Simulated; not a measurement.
# Single-point calculation of GaP

GaP (2 atoms in the cell), computed with DFT PBE, scalar-relativistic, plane waves, PAW, no spin polarisation.

The structure derives from a Materials Project entry. Figures and captions count atoms from 1; the log counts them from 0 in places.

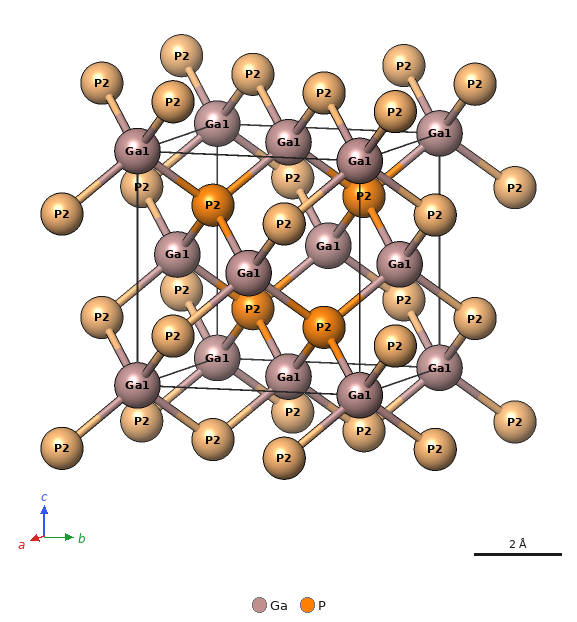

Figure 1. The input geometry (ball-and-stick view of the cell 4 times as large as that of the calculation, set on its symmetry axes, seen slightly off an axis; neighbours outside the cell are drawn fainter; atoms are numbered from 1 in the order of the input).

### The input
```yaml
crystal:
  lattice:
    - [0.0, 2.72581249, 2.72581249]
    - [2.72581249, 0.0, 2.72581249]
    - [2.72581249, 2.72581249, 0.0]
  atoms:
    - { symbol: Ga, position: [0.0, 0.0, 0.0] }
    - { symbol: P, position: [0.75, 0.75, 0.75] }
basis:
  ecutwfc: 420
kpoints:
  mp_grid: { grid: [6, 6, 6] }
hamiltonian:
  xc: pbe
scf:
  occupations: { method: gaussian, width: 0.1 }
output:
  forces: true
  stress: true
  eigenvalues: true
```

Machine: 8 threads of Intel Xeon @ 2.50GHz (Skylake/Cascade Lake), 189 GiB of memory available, shared host.

Launch command:
```bash
dft run input.yaml --threads 8 --pin off --max-ram 20480MiB --backend cpu --events-out ev --progress --plain --runs-dir out
```

### Log
```
Engine: dft, x86_64-unknown-linux-gnu
Pseudopotentials: kind: paw
Pseudopotential: Ga, paw, valence charge 13, recommended cutoff 420 eV (normal), Ga.paw
Pseudopotential: P, paw, valence charge 5, recommended cutoff 420 eV (normal), P.paw
Functional definition: PBE
  parameter kappa = 0.804
  parameter beta = 0.06672455060314922
  exchange = pbe_x(kappa = kappa, mu = beta*pi^2/3)
  correlation = pbe_c(beta = beta)
Crystal: 2 atoms, lattice volume = 40.506 Å³
Basis set: ecut = 420 eV, 749 PW (Γ), exchange–correlation on 54×54×54 points (8 copies of the dense FFT grid, shifted against one another)
Bands: 13, of which v1, the nominal top of the filled ones, is band 9 counted from 1 (8 counted from 0)
Symmetry: 24 space group operations
Space group: F-43m (ITA 216), of the structure as read, at distance tolerance 3.4e-5 Å
k-points: 16 of 216 (time reversal used)
Non-local potential: Ga, projectors of the file, l = 0: 2, l = 1: 2, l = 2: 3, l = 3: 1
Non-local potential: P, projectors of the file, l = 0: 2, l = 1: 2, l = 2: 2
PAW form: soft (Blöchl's): semilocal exchange-correlation on the pseudo side does not see the compensation charge
PAW one-centre angular grid: Ga, 590 points (default); XC on 64 Gauss nodes
PAW one-centre angular grid: P, 110 points (default); XC on 64 Gauss nodes
Initial density: superposition of atomic densities (neutral atoms: chi_scale 0, normalization atom), corrected by the library's trained network
Initial wavefunctions: pseudopotential atomic-orbital guess
Functional: x = pbe(κ = 0.804, μ = 0.2195149727645171), c = pbe(β = 0.06672455060314922)
SCF iter   1: F=—  HF=-4539.535536 eV  |F-HF|=—  |Δ(HF+E_count)|=         —  Δρ=1.42e-3  dr2=8.88e-4  ethr=1.77e-3  ⟨swp⟩=6.0  Hψ=1337  notcnv=0
preconditioner: auto → none  [insulator: Δε(μ)=1.645 eV  Ē_g=15.508 eV  σ=0.100 eV  W_gap=1.00  n_scr=14 (ndim 8)  ℏωp=24.8 eV  f_vac=0.013  D(μ)=0.00/eV (n_scr^D=0)  ε∞_Penn≈3.5]
SCF iter   2: F=—  HF=-4539.534754 eV  |F-HF|=—  |Δ(HF+E_count)|=   7.82e-4  Δρ=1.24e-3  dr2=4.09e-4  ethr=4.94e-6  ⟨swp⟩=2.4  Hψ=496  notcnv=0
SCF iter   3: F=—  HF=-4539.534558 eV  |F-HF|=—  |Δ(HF+E_count)|=   1.95e-4  Δρ=4.65e-4  dr2=6.15e-5  ethr=2.27e-6  ⟨swp⟩=2.7  Hψ=346  notcnv=0
SCF iter   4: F=—  HF=-4539.534598 eV  |F-HF|=—  |Δ(HF+E_count)|=   4.02e-5  Δρ=1.77e-4  dr2=6.84e-6  ethr=3.41e-7  ⟨swp⟩=2.0  Hψ=352  notcnv=0
SCF iter   5: F=—  HF=-4539.534596 eV  |F-HF|=—  |Δ(HF+E_count)|=   2.67e-6  Δρ=4.16e-5  dr2=7.98e-7  ethr=3.80e-8  ⟨swp⟩=2.1  Hψ=355  notcnv=0
SCF iter   6: F=—  HF=-4539.534596 eV  |F-HF|=—  |Δ(HF+E_count)|=   3.34e-7  Δρ=2.74e-5  dr2=1.54e-7  ethr=4.43e-9  ⟨swp⟩=2.0  Hψ=272  notcnv=0
SCF iter   7: F=-4539.534596 eV  HF=-4539.534596 eV  |F-HF|=6.86e-9  |Δ(HF+E_count)|=   1.58e-8  Δρ=5.89e-6  dr2=6.26e-9  ethr=5.56e-10  ⟨swp⟩=6.2  Hψ=1026  notcnv=0
SCF 1 converged in 7 iterations: F = -4539.534596 eV  dr2 = 6.26e-9
  greatest PAW one-centre occupation: 0.994 electrons in one spin orbital (limit 2), on the Ga atom at site 0 (counted from 0), in its partial waves of l = 2
```

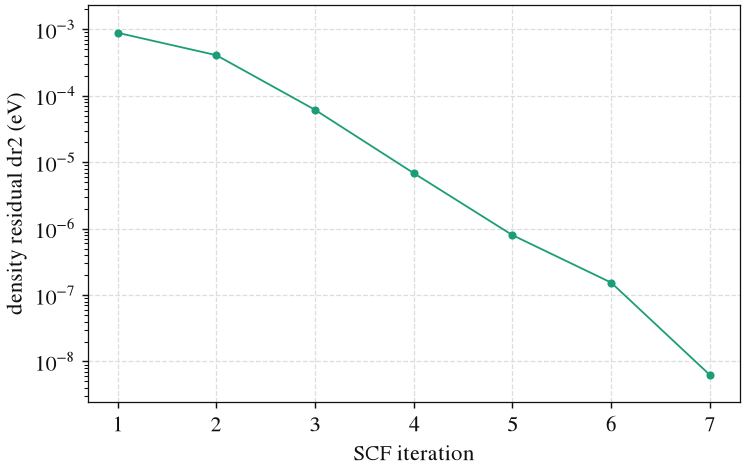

Figure 2. Convergence of the self-consistent field: density residual dr2 against the SCF iteration. The residual falls at every step.

```
SCF converged after 7 iterations
Free energy (F): -4539.534596 eV
Harris-Foulkes:  -4539.534596 eV  (|F-HF|=6.86e-9)
Internal energy: -4539.534596 eV  (E = F + TS)
E sigma→0 (E₀):  -4539.534596 eV
Fermi energy:    7.910349 eV
--- Per-component energies (eV) ---
  E_band       = -58.290191
  E_kinetic    = 186.352763
  E_local      = -2200.964363  (includes V_loc(G=0)·N_el)
  E_nonlocal   = 458.870462
  E_hartree    = 1017.780499
  E_xc         = -130.778675
  E_vxc        = -119.030203  (∫ρ·V_xc dr)
  E_paw        = -2558.421108  (= ΣΔE_a)
  E_vpaw       = -419.075242  (= ΣTr[D̂ρ^β])
  E_aug_tail   = -0.000103  (compensation charges beyond the density's cutoff)
  E_ewald      = -1312.374071
  E_smearing   = -0.000000  (= −TS)
  E_closure    = -0.000000  (closes the sum)
  Σ components = -4539.534596   (vs F -4539.534596, Δ=0.00e0)
--- Forces (eV/Å), atoms counted from 1 ---
  atom   1  Ga    -0.00000000     0.00000000    -0.00000000
  atom   2  P      0.00000000    -0.00000000     0.00000000
  max |Σ_I F_I| component: 1.11e-16 eV/Å
--- Stress (GPa, compression-positive) ---
        2.476316      -0.000000       0.000000
        0.000000       2.476316       0.000000
       -0.000000       0.000000       2.476316
  P = ⅓ Tr σ = 2.4763 GPa (24.763 kbar)
--- Band table (eV; the first three rows and the last of 16) ---
  k-point 0: bands = ["-7.4530", "-7.4530", "-7.4530", "-7.3538", "-7.3538", "-5.4044", "7.0844", "7.0844", "7.0844", "8.9063", "10.9654", "10.9654", "10.9654"]
  k-point 1: bands = ["-7.4761", "-7.4452", "-7.4452", "-7.3537", "-7.3537", "-5.0484", "4.6973", "6.7135", "6.7135", "9.4942", "11.5133", "11.5133", "12.1069"]
  k-point 2: bands = ["-7.5167", "-7.4326", "-7.4326", "-7.3501", "-7.3501", "-4.1019", "1.8779", "6.1777", "6.1777", "8.9799", "11.8900", "11.8900", "14.6776"]
  k-point 15: bands = ["-7.5574", "-7.4071", "-7.3930", "-7.3741", "-7.3406", "-2.3715", "0.4785", "3.7106", "3.8231", "10.5601", "10.7282", "14.6276", "14.6509"]
```

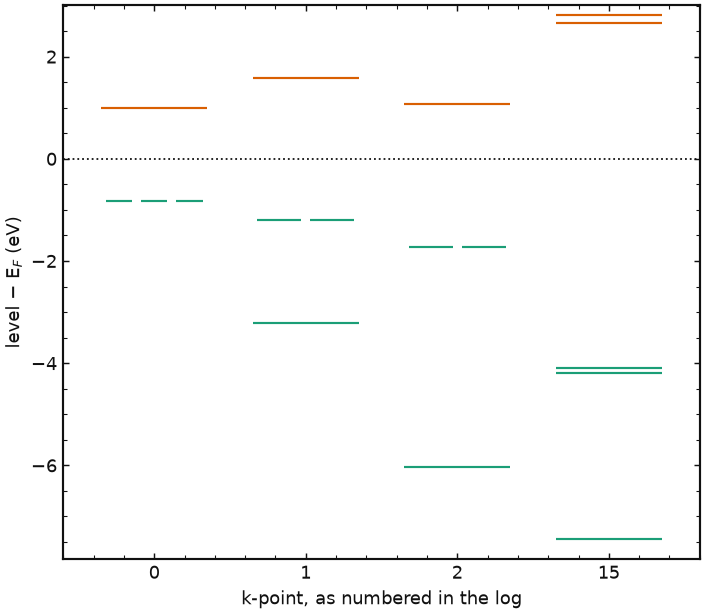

Figure 3. Kohn–Sham levels near the Fermi level (dotted) at the few k-points that the log prints; levels within 0.02 eV of each other stand side by side. Among these points the highest filled and lowest empty levels are 1.82 eV apart; the gap on the full mesh, 1.65 eV, has an edge at a point that isn't printed.

### Summary

```json
{"quantity": "outcome", "value": "converged"}
{"quantity": "space group (tolerance 0.01 Å)", "value": "F-43m (216)"}
{"quantity": "electrons treated", "value": "18"}
{"quantity": "free energy", "value": "−4539.5346 eV"}
{"quantity": "Fermi energy", "value": "7.910 eV"}
{"quantity": "gap on the k-point mesh", "value": "1.65 eV"}
{"quantity": "pressure", "value": "2.48 GPa"}
{"quantity": "largest force (length of the vector)", "value": "under 0.001 eV/Å"}
{"quantity": "wall time", "value": "2.5 s (CPU time 3.2 s)"}
{"quantity": "peak memory", "value": "0.34 GiB"}
```
